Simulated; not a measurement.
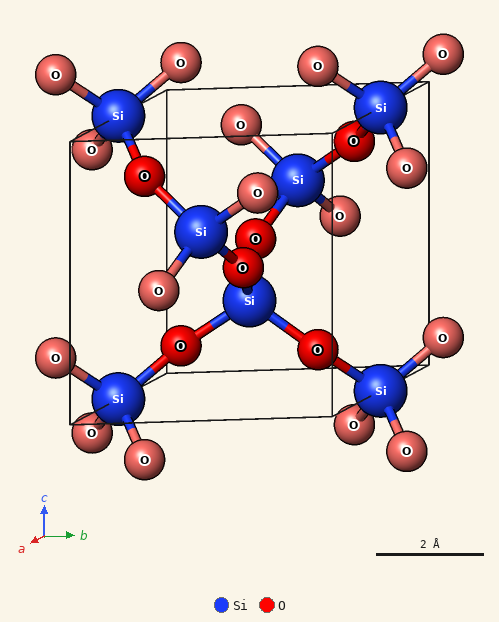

Fig. 1: The structure (ball-and-stick view of the cell of the calculation, seen slightly off an axis; neighbours outside the cell are drawn fainter). An atom can appear more than once, as a periodic image.

SiO₂: single-point calculation

The run: single-point calculation of SiO₂ (9 atoms in the cell). Method and program: DFT r2SCAN, scalar-relativistic, plane waves, PAW, no spin polarisation.

The structure derives from an entry of the Crystallography Open Database. Figures and captions count atoms from 1; the log counts them from 0 in places.

## Log
```
Engine: dft, aarch64-unknown-linux-gnu
Pseudopotentials: kind: paw
Pseudopotential: Si, paw, valence charge 4, recommended cutoff 500 eV (meta_gga), Si.paw
Pseudopotential: O, paw, valence charge 6, recommended cutoff 500 eV (meta_gga), O.paw
Functional definition: r2SCAN
  parameter k0 = 0.174
  parameter k1 = 0.065
  parameter a1 = 4.9479
  exchange = r2scan_x(k0 = k0, k1 = k1, a1 = a1)
  correlation = r2scan_c
Crystal: 9 atoms, lattice volume = 118.019 Å³
Basis set: ecut = 500 eV, 3001 PW (Γ), exchange–correlation on 160×160×160 points (64 copies of the dense FFT grid, shifted against one another)
Bands: 33, of which v1, the nominal top of the filled ones, is band 24 counted from 1 (23 counted from 0)
Symmetry: 12 space group operations
Space group: P6222 (ITA 180), of the structure as read, at distance tolerance 4.9e-5 Å
k-points: 21 of 144 (time reversal used)
Non-local potential: Si, projectors of the file, l = 0: 2, l = 1: 2, l = 2: 2
Non-local potential: O, projectors of the file, l = 0: 2, l = 1: 2, l = 2: 1
PAW form: soft (Blöchl's): semilocal exchange-correlation on the pseudo side does not see the compensation charge
PAW frozen core: Si, regenerated for the run's functional (the file was generated under x = pbe(κ = 0.804, μ = 0.2195149727645171), c = pbe(β = 0.06672455060314922))
PAW frozen core: O, regenerated for the run's functional (the file was generated under x = pbe(κ = 0.804, μ = 0.2195149727645171), c = pbe(β = 0.06672455060314922))
PAW one-centre angular grid: Si, 302 points (default); XC on 160 Gauss nodes
PAW one-centre angular grid: O, 302 points (default); XC on 160 Gauss nodes
Initial density: superposition of atomic densities (neutral atoms: chi_scale 0, normalization atom), corrected by the library's trained network
Initial wavefunctions: pseudopotential atomic-orbital guess
Functional: x = r2scan, c = r2scan; τ floored in thin density (d = 2e-4 eV/Å³)
SCF iter   1: F=—  HF=-5339.816654 eV  |F-HF|=—  |Δ(HF+E_count)|=         —  Δρ=6.43e-3  dr2=4.63e-2  dr2_τ=8.67e-1  ethr=1.77e-3  ⟨swp⟩=6.9  Hψ=3881  notcnv=0  defer=6
preconditioner: auto → Resta (q_TF=auto, 2.348 Å⁻¹)  ε∞=2.7  [insulator: Δε(μ)=6.531 eV  Ē_g=18.410 eV  σ=0.100 eV  W_gap=1.00  n_scr=22 (ndim 8)  ℏωp=23.7 eV  f_vac=0.180  D(μ)=0.00/eV (n_scr^D=0)  ε∞_Penn≈2.7]
SCF iter   2: F=—  HF=-5340.087950 eV  |F-HF|=—  |Δ(HF+E_count)|=   2.71e-1  Δρ=4.47e-3  dr2=1.60e-2  dr2_τ=1.04e-3  ethr=9.64e-5  ⟨swp⟩=2.5  Hψ=1510  notcnv=0  defer=57
SCF iter   3: F=—  HF=-5340.085502 eV  |F-HF|=—  |Δ(HF+E_count)|=   2.45e-3  Δρ=4.29e-4  dr2=4.96e-5  dr2_τ=1.14e-4  ethr=3.34e-5  ⟨swp⟩=3.0  Hψ=1266  notcnv=0  defer=36
automatic band count: iteration 3 solves 32 bands in place of 33: the levels show a gap, and the empty bands left out lie too high to hold charge; the band table lists the bands solved (type scf.n_extra_bands for more)
SCF iter   4: F=—  HF=-5340.085616 eV  |F-HF|=—  |Δ(HF+E_count)|=   1.15e-4  Δρ=1.36e-4  dr2=8.24e-6  dr2_τ=1.10e-6  ethr=1.03e-7  ⟨swp⟩=2.0  Hψ=1140  notcnv=0  defer=36
SCF iter   5: F=—  HF=-5340.085623 eV  |F-HF|=—  |Δ(HF+E_count)|=   6.89e-6  Δρ=4.01e-5  dr2=1.82e-6  dr2_τ=6.68e-8  ethr=1.72e-8  ⟨swp⟩=2.0  Hψ=1062  notcnv=0  defer=36
SCF iter   6: F=—  HF=-5340.085623 eV  |F-HF|=—  |Δ(HF+E_count)|=   1.16e-7  Δρ=1.69e-5  dr2=2.95e-7  dr2_τ=1.80e-8  ethr=3.80e-9  ⟨swp⟩=2.0  Hψ=1131  notcnv=0  defer=36
SCF iter   7: F=-5340.085623 eV  HF=-5340.085623 eV  |F-HF|=1.72e-8  |Δ(HF+E_count)|=   2.97e-8  Δρ=6.62e-6  dr2=4.52e-8  dr2_τ=8.33e-10  ethr=2.08e-10  ⟨swp⟩=10.0  Hψ=3079  notcnv=0
SCF 1 converged in 7 iterations: F = -5340.085623 eV  dr2 = 4.52e-8
  greatest PAW one-centre occupation: 0.872 electrons in one spin orbital (limit 2), on the O atom at site 6 (counted from 0), in its partial waves of l = 0
SCF converged after 7 iterations
Free energy (F): -5340.085623 eV
Harris-Foulkes:  -5340.085623 eV  (|F-HF|=1.72e-8)
Internal energy: -5340.085623 eV  (E = F + TS)
E sigma→0 (E₀):  -5340.085623 eV
Fermi energy:    4.983991 eV
--- Per-component energies (eV) ---
  E_band       = -266.548384
  E_kinetic    = 1223.873475
  E_local      = -3148.936909  (includes V_loc(G=0)·N_el)
  E_nonlocal   = 356.646764
  E_hartree    = 1144.848792
  E_xc         = -602.174980
  E_vxc        = -797.068608  (∫ρ·V_xc dr)
  E_paw        = -2527.534746  (= ΣΔE_a)
  E_vpaw       = -240.824210  (= ΣTr[D̂ρ^β])
  E_aug_tail   = 0.006364  (compensation charges beyond the density's cutoff)
  E_vtau       = 50.047426  (kinetic-family band-sum trace: ∫τ·v_τ [+ j·A + Jᵃ·Aᵃ] dr)
  E_ewald      = -1786.393438
  E_core_change = -0.420944  (= ΣΔE_core)
  E_smearing   = -0.000000  (= −TS)
  E_closure    = 0.000000  (closes the sum)
  Σ components = -5340.085623   (vs F -5340.085623, Δ=0.00e0)
--- Forces (eV/Å), atoms counted from 1 ---
  atom   1  Si    -0.00000000     0.00000000    -0.00000000
  atom   2  Si    -0.00000000     0.00000000    -0.00000000
  atom   3  Si     0.00000000     0.00000000     0.00000000
  atom   4  O     -0.24856438    -0.14350871     0.00000000
  atom   5  O      0.00000000    -0.28701742     0.00000000
  atom   6  O      0.24856438    -0.14350871    -0.00000000
  atom   7  O      0.24856438     0.14350871     0.00000000
  atom   8  O     -0.00000000     0.28701742    -0.00000000
  atom   9  O     -0.24856438     0.14350871    -0.00000000
  max |Σ_I F_I| component: 3.13e-17 eV/Å
--- Stress (GPa, compression-positive) ---
        7.807248       0.000000      -0.000000
        0.000000       7.807248      -0.000000
        0.000000       0.000000       8.100789
  P = ⅓ Tr σ = 7.9051 GPa (79.051 kbar)
--- Band table (eV; the first three rows and the last of 21) ---
  k-point 0: bands = ["-18.8696", "-17.3424", "-17.3424", "-16.7303", "-16.6942", "-16.6942", "-6.9711", "-6.9711", "-4.1725", "-3.8558", "-3.7586", "-3.7586", "-1.3538", "-1.3010", "-1.3010", "-0.9425", "-0.0716", "-0.0616", "-0.0616", "0.6872", "0.6872", "1.2502", "1.2502", "1.5396", "8.2253", "11.6866", "11.6866", "12.0590", "12.0590", "13.5050", "13.9679", "15.3281"]
  k-point 1: bands = ["-18.7510", "-17.9101", "-16.8669", "-16.7238", "-16.6979", "-16.6960", "-7.8465", "-5.8404", "-4.2418", "-4.1544", "-4.0913", "-3.2540", "-1.3504", "-1.2232", "-1.0801", "-0.7694", "-0.3498", "-0.1741", "-0.0902", "-0.0045", "0.7229", "1.2406", "1.6104", "1.6630", "8.7941", "11.3552", "11.3746", "12.0523", "12.6565", "13.7590", "13.9116", "14.9381"]
  k-point 2: bands = ["-18.4130", "-18.4130", "-16.7095", "-16.7095", "-16.6974", "-16.6752", "-8.1806", "-4.7877", "-4.7877", "-4.3021", "-4.3021", "-2.9909", "-1.1276", "-1.1276", "-0.9563", "-0.5593", "-0.5593", "-0.4334", "-0.4334", "-0.1686", "0.5008", "1.4521", "1.7339", "1.7339", "10.1294", "10.1294", "11.1334", "12.7935", "12.7935", "13.2029", "14.9149", "14.9149"]
  k-point 20: bands = ["-18.3456", "-17.6655", "-17.6655", "-16.7415", "-16.7211", "-16.7211", "-6.3840", "-6.3840", "-5.3088", "-3.6993", "-3.6993", "-3.4953", "-1.6825", "-1.3079", "-1.3079", "-0.5373", "-0.3843", "-0.3843", "0.6786", "0.6786", "0.7915", "0.8083", "1.0345", "1.0345", "11.9486", "11.9486", "12.0244", "12.2118", "13.0853", "13.0853", "13.4693", "13.4693"]
```

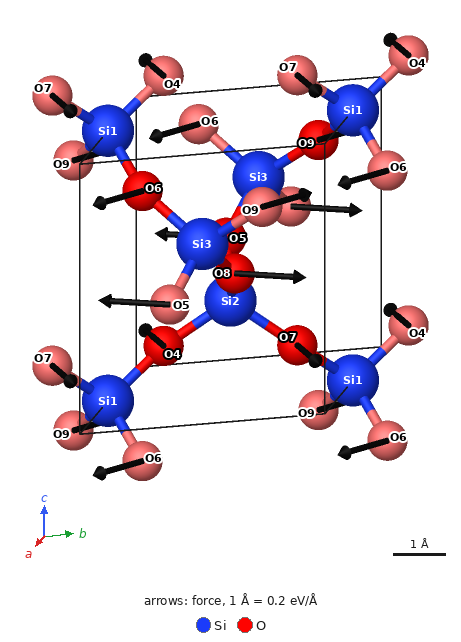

Fig. 2: Forces on the atoms as black arrows (ball-and-stick view of the cell of the calculation, seen slightly off an axis; neighbours outside the cell are drawn fainter; atoms are numbered from 1 in the order of the input). The largest act on all 6 O atoms (0.29 eV/Å). The geometry is not a stationary point of this energy.

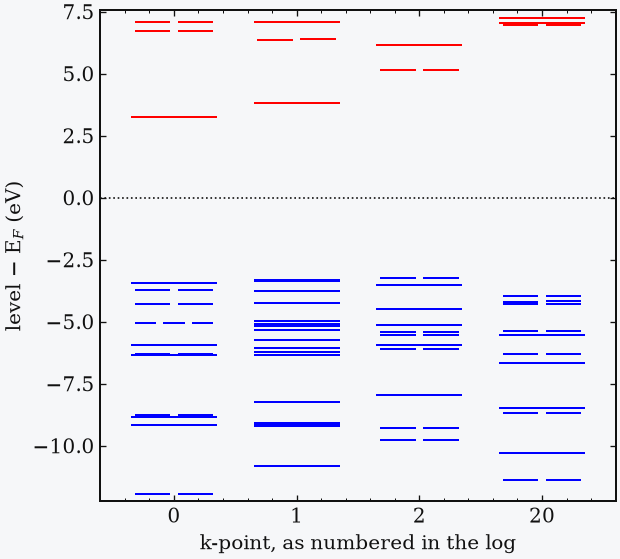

Fig. 3: Kohn–Sham levels near the Fermi level (dotted) at the few k-points that the log prints; levels within 0.02 eV of each other stand side by side. Among these points the highest filled and lowest empty levels are 6.49 eV apart, which is the gap on the mesh.

The run was set up as follows.

## The input
```yaml
crystal:
  lattice:
    - [4.997101929, 0.0, 0.0]
    - [-2.4985509645, 4.3276172158, 0.0]
    - [0.0, 0.0, 5.4574]
  atoms:
    - { symbol: Si, position: [0.5, 0.0, 0.0] }
    - { symbol: Si, position: [0.5, 0.5, 0.3333333333] }
    - { symbol: Si, position: [0.0, 0.5, 0.6666666667] }
    - { symbol: O, position: [0.4155, 0.20775, 0.1666666667] }
    - { symbol: O, position: [0.20775, 0.4155, 0.5] }
    - { symbol: O, position: [0.79225, 0.20775, 0.8333333333] }
    - { symbol: O, position: [0.5845, 0.79225, 0.1666666667] }
    - { symbol: O, position: [0.79225, 0.5845, 0.5] }
    - { symbol: O, position: [0.20775, 0.79225, 0.8333333333] }
basis:
  ecutwfc: 500
kpoints:
  mp_grid: { grid: [6, 6, 4] }
hamiltonian:
  xc: r2scan
scf:
  occupations: { method: gaussian, width: 0.1 }
output:
  forces: true
  stress: true
  eigenvalues: true
```

Launch command:
```bash
dft run input.yaml --threads 4 --pin off --max-ram 10240MiB --backend cpu --events-out ev --progress --plain --runs-dir out
```

## Key numbers

```json
{"quantity": "outcome", "value": "converged"}
{"quantity": "space group (tolerance 0.01 Å)", "value": "P6₂22 (180)"}
{"quantity": "electrons treated", "value": "48"}
{"quantity": "free energy", "value": "−5340.0856 eV"}
{"quantity": "Fermi energy", "value": "4.984 eV"}
{"quantity": "gap on the k-point mesh", "value": "6.48 eV"}
{"quantity": "pressure", "value": "7.91 GPa"}
{"quantity": "largest force (length of the vector)", "value": "0.287 eV/Å"}
{"quantity": "hardware", "value": "4 threads of Arm Neoverse V2, 24 GiB of memory available, shared host"}
{"quantity": "wall time", "value": "5 s (CPU time 19 s)"}
{"quantity": "peak memory", "value": "0.61 GiB"}
```

The cell is under a pressure of 7.9 GPa at this level, so it is not at its equilibrium volume.
